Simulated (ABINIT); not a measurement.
# Positron calculation, with input and output: Sn (part 1 of 2)

- system: Sn (I4₁/amd, 2 atoms in the cell)
- method: Kohn-Sham DFT of a periodic cell, PBE, JTH PAW PBE v2.0, no spin polarisation (ABINIT 10.8.3)

The structure derives from a Materials Project entry.

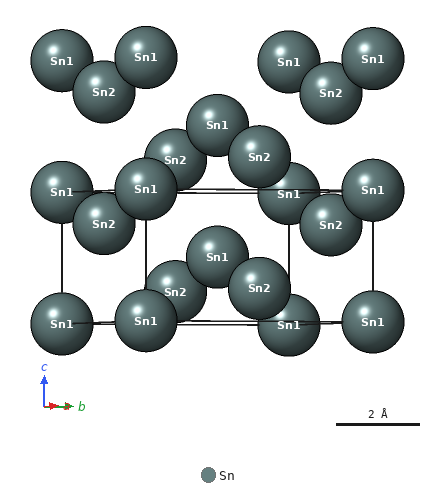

Figure 1. The structure as given in the input (spheres-only view of the cell 2 times as large as that of the calculation, set on its symmetry axes, repeated 1 × 1 × 2, seen at an oblique angle; atoms are numbered from 1 in the order of the input). An atom can appear more than once, as a periodic image.

Summary

- outcome: converged
- space group (tolerance 0.01 Å): I4₁/amd (141)
- electrons treated: 28
- free energy: −3793.8491 eV
- positron lifetime (one of the program's estimates): 214.2 ps
- Fermi energy: 6.358 eV
- gap on the k-point mesh: none (metallic)
- pressure: 0.67 GPa
- largest force (length of the vector): under 0.001 eV/Å
- hardware: 1 thread of AMD EPYC (Zen 5), 32 GiB of memory available, shared host
- wall time: 12 s
- peak memory: 0.1 GiB

Remarks

Points of doubt noted for this run: cutoff too low for stress; PAW basis incomplete for positron.

Input
```
# Datasets
ndtset 2

# Pseudopotentials
pp_dirpath "./"
pseudos "Sn.GGA_PBE-JTH.xml"

# Structure
acell 3*1.0
rprim
    -5.5560602284     5.5560602284     3.0222427496
     5.5560602284    -5.5560602284     3.0222427496
     5.5560602284     5.5560602284    -3.0222427496
ntypat 1
znucl 50
natom 2
typat 1 1
xred
            0.0            0.0            0.0
            3/4            1/4            1/2

# Plane-wave basis
ecut 16.0
pawecutdg 32.0

# Exchange and correlation
ixc 11

# SCF cycle
nstep 80

# Output
iomode 3
prteig 0
prtebands 0
prtwf 0

# Dataset 1: electrons
kptopt1 1
ngkpt1 6 6 6
nshiftk1 1
shiftk1 0.0 0.0 0.0
nband1 18
occopt1 7
tsmear1 0.1 eV
tolvrs1 1.0e-10
prtden1 1

# Dataset 2: positron in the electrons' density
positron2 1
ixcpositron2 31
getden2 1
kptopt2 0
nkpt2 1
kpt2 0.0 0.0 0.0
nband2 1
occopt2 2
occ2 1.0
posocc2 1.0
toldfe2 1.0e-7
nline2 10
nnsclo2 2
optforces2 0
optstress2 0
prtden2 0
```

Launched with:
```bash
abinit run.abi > log 2>&1
```

What the program printed
```
.Version 10.8.3 of ABINIT
 DATASET    1 : space group I4_1/a m d (#141); Bravais tI (body-center tetrag.)
================================================================================
 Values of the parameters that define the memory need for DATASET  1.
     intxc =       0    ionmov =       0      iscf =      17    lmnmax =      18
     lnmax =       6     mgfft =      32  mpssoang =       3    mqgrid =    3001
     natom =       2  nloc_mem =       2    nspden =       1   nspinor =       1
    nsppol =       1      nsym =      16    n1xccc =       1    ntypat =       1
    occopt =       7   xclevel =       2
       mpw =        1156          nfft =       32768          nkpt =          30
 PAW method is used; the additional fine FFT grid is defined by:
   mgfftf=        45    nfftf =     91125
================================================================================
================================================================================

 DATASET    2 : space group I4_1/a m d (#141); Bravais tI (body-center tetrag.)
================================================================================
 Values of the parameters that define the memory need for DATASET  2.
     intxc =       0    ionmov =       0      iscf =      17    lmnmax =      18
     lnmax =       6     mgfft =      32  mpssoang =       3    mqgrid =    3001
     natom =       2  nloc_mem =       2    nspden =       1   nspinor =       1
    nsppol =       1      nsym =      16    n1xccc =       1    ntypat =       1
    occopt =       2   xclevel =       2
       mpw =         571          nfft =       32768          nkpt =           1
 PAW method is used; the additional fine FFT grid is defined by:
   mgfftf=        45    nfftf =     91125
================================================================================
================================================================================

--------------------------------------------------------------------------------
------------- Echo of variables that govern the present computation ------------
--------------------------------------------------------------------------------
 -outvars: echo values of preprocessed input variables --------
            acell      1.0000000000E+00  1.0000000000E+00  1.0000000000E+00 Bohr
              amu      1.18710000E+02
             ecut      1.60000000E+01 Hartree
           getden1          0
           getden2          1
              ixc          11
      ixcpositron1          1
      ixcpositron2         31
           jdtset        1    2
           kptopt1          1
           kptopt2          0
         kptrlatt        6    0    0      0    6    0      0    0    6
          kptrlen1     3.62669130E+01
          kptrlen2     3.00000000E+01
            natom           2
            nband1         18
            nband2          1
           ndtset           2
            ngfft          32      32      32
          ngfftdg          45      45      45
             nkpt1         30
             nkpt2          1
            nline1          4
            nline2         10
           nnsclo1          0
           nnsclo2          2
            nstep          80
             nsym          16
           ntypat           1
           occopt1          7
           occopt2          2
        optforces1          2
        optforces2          0
        optstress1          1
        optstress2          0
        pawecutdg      3.20000000E+01 Hartree
         positron1          0
         positron2          1
           prtden1          1
           prtden2          0
        prtebands           0
           prteig           0
            prtwf           0
            rprim     -5.5560602284E+00  5.5560602284E+00  3.0222427496E+00
                       5.5560602284E+00 -5.5560602284E+00  3.0222427496E+00
                       5.5560602284E+00  5.5560602284E+00 -3.0222427496E+00
           shiftk1     0.00000000E+00  0.00000000E+00  0.00000000E+00
           shiftk2     5.00000000E-01  5.00000000E-01  5.00000000E-01
          spgroup         141
           toldfe1     0.00000000E+00 Hartree
           toldfe2     1.00000000E-07 Hartree
           tolvrs1     1.00000000E-10
           tolvrs2     0.00000000E+00
           tsmear1     3.67493222E-03 Hartree
           tsmear2     1.00000000E-02 Hartree
            typat      1  1
           useylm           1
           xangst      0.0000000000E+00  0.0000000000E+00  0.0000000000E+00
                       7.1791307958E-17  2.9401404533E+00  7.9965099391E-01
            xcart      0.0000000000E+00  0.0000000000E+00  0.0000000000E+00
                       1.3566591026E-16  5.5560602284E+00  1.5111213748E+00
             xred      0.0000000000E+00  0.0000000000E+00  0.0000000000E+00
                       7.5000000000E-01  2.5000000000E-01  5.0000000000E-01
            znucl       50.00000

================================================================================

 chkinp: Checking input parameters for consistency, jdtset=   1.

 chkinp: Checking input parameters for consistency, jdtset=   2.

================================================================================
== DATASET  1 ==================================================================

--- !DatasetInfo
iteration_state: {dtset: 1, }
dimensions: {natom: 2, nkpt: 30, mband: 18, nsppol: 1, nspinor: 1, nspden: 1, mpw: 1156, }
cutoff_energies: {ecut:  16.0, pawecutdg:  32.0, }
electrons: {nelect:   2.80000000E+01, charge:   0.00000000E+00, occopt:   7.00000000E+00, tsmear:   3.67493222E-03, }
meta: {optdriver: 0, ionmov: 0, optcell: 0, iscf: 17, paral_kgb: 0, }
...

 Exchange-correlation functional for the present dataset will be:
  GGA: Perdew-Burke-Ernzerhof functional - ixc=11
  J.P.Perdew, K.Burke, M.Ernzerhof, PRL 77, 3865 (1996)

 Real(R)+Recip(G) space primitive vectors, cartesian coordinates (Bohr,Bohr^-1):
 R(1)= -5.5560602  5.5560602  3.0222427  G(1)=  0.0000000  0.0899918  0.1654401
 R(2)=  5.5560602 -5.5560602  3.0222427  G(2)=  0.0899918  0.0000000  0.1654401
 R(3)=  5.5560602  5.5560602 -3.0222427  G(3)=  0.0899918  0.0899918  0.0000000
 Unit cell volume ucvol=  3.7318418E+02 bohr^3
 Angles (23,13,12)=  9.74046863E+01  9.74046863E+01  1.37923144E+02 degrees

 Coarse grid specifications (used for wave-functions):

 getcut: wavevector=  0.0000  0.0000  0.0000  ngfft=  32  32  32
         ecut(hartree)=     16.000   => boxcut(ratio)=   2.11111

 Fine grid specifications (used for densities):

 getcut: wavevector=  0.0000  0.0000  0.0000  ngfft=  45  45  45
         ecut(hartree)=     32.000   => boxcut(ratio)=   2.05295

--- Pseudopotential description ------------------------------------------------
- pspini: atom type   1  psp file is ./Sn.GGA_PBE-JTH.xml
 Pseudopotential format is: paw10
 basis_size (lnmax)=  6 (lmn_size= 18), orbitals=   0   0   1   1   2   2
 Spheres core radius: rc_sph= 2.51086398
 Shapefunction is BESSEL type: shapef(r,l)=aa(1,l)*jl(q(1,l)*r)+aa(2,l)*jl(q(2,l)*r)
 Radius for shape functions =  1.40702157
 Compensation charge density is not taken into account in XC energy/potential

   1.44039359E+03                                ecore*ucvol(ha*bohr**3)
--------------------------------------------------------------------------------

================================================================================

--- !BeginCycle
iteration_state: {dtset: 1, }
solver: {iscf: 17, nstep: 80, nline: 4, wfoptalg: 10, }
tolerances: {tolvrs: 1.00E-10, }
...

     iter   Etot(hartree)      deltaE(h)  residm     nres2
 ETOT  1  -139.30731609674    -1.393E+02 2.802E-01 8.291E-01
 ETOT  2  -139.42174754175    -1.144E-01 1.350E-02 2.218E-01
 ETOT  3  -139.42141230340     3.352E-04 7.814E-04 3.782E-02
 ETOT  4  -139.42138213842     3.016E-05 2.419E-03 1.809E-03
 ETOT  5  -139.42138162817     5.103E-07 3.196E-04 2.514E-05
 ETOT  6  -139.42138175436    -1.262E-07 5.816E-04 1.027E-06
 ETOT  7  -139.42138176265    -8.290E-09 3.345E-04 5.777E-08
 ETOT  8  -139.42138176319    -5.386E-10 1.362E-04 1.247E-09
 ETOT  9  -139.42138176325    -6.210E-11 3.070E-04 1.343E-10
 ETOT 10  -139.42138176327    -1.708E-11 1.127E-04 4.028E-12

 At SCF step   10       nres2   =  4.03E-12 < tolvrs=  1.00E-10 =>converged.

 Cartesian components of stress tensor (hartree/bohr^3)
  sigma(1 1)= -3.94842826E-05  sigma(3 2)=  0.00000000E+00
  sigma(2 2)= -3.94842826E-05  sigma(3 1)=  0.00000000E+00
  sigma(3 3)=  1.03425646E-05  sigma(2 1)=  0.00000000E+00

--- !ResultsGS
iteration_state: {dtset: 1, }
comment   : Summary of ground state results
lattice_vectors:
- [ -5.5560602,   5.5560602,   3.0222427, ]
- [  5.5560602,  -5.5560602,   3.0222427, ]
- [  5.5560602,   5.5560602,  -3.0222427, ]
lattice_lengths: [   8.41864,    8.41864,    8.41864, ]
lattice_angles: [ 97.405,  97.405, 137.923, ] # degrees, (23, 13, 12)
lattice_volume:   3.7318418E+02
convergence: {deltae: -1.708E-11, res2:  4.028E-12, residm:  1.127E-04, diffor: null, }
etotal    :  -1.39421382E+02
entropy   :   0.00000000E+00
fermie    :   2.33657838E-01
cartesian_stress_tensor: # hartree/bohr^3
- [ -3.94842826E-05,   0.00000000E+00,   0.00000000E+00, ]
- [  0.00000000E+00,  -3.94842826E-05,   0.00000000E+00, ]
- [  0.00000000E+00,   0.00000000E+00,   1.03425646E-05, ]
pressure_GPa:   6.7302E-01
xred      :
- [  0.0000E+00,   0.0000E+00,   0.0000E+00, Sn]
- [  7.5000E-01,   2.5000E-01,   5.0000E-01, Sn]
cartesian_forces: # hartree/bohr
- [ -2.18084452E-28,   3.27126678E-28,  -3.34103526E-28, ]
- [  2.18084452E-28,  -3.27126678E-28,   3.34103526E-28, ]
force_length_stats: {min:   5.15943658E-28, max:   5.15943658E-28, mean:   5.15943658E-28, }
...

 Integrated electronic density in atomic spheres:
 ------------------------------------------------
 Atom  Sphere_radius  Integrated_density
    1        2.51086         11.89399571
    2        2.51086         11.89298924

================================================================================

 ----iterations are completed or convergence reached----
```
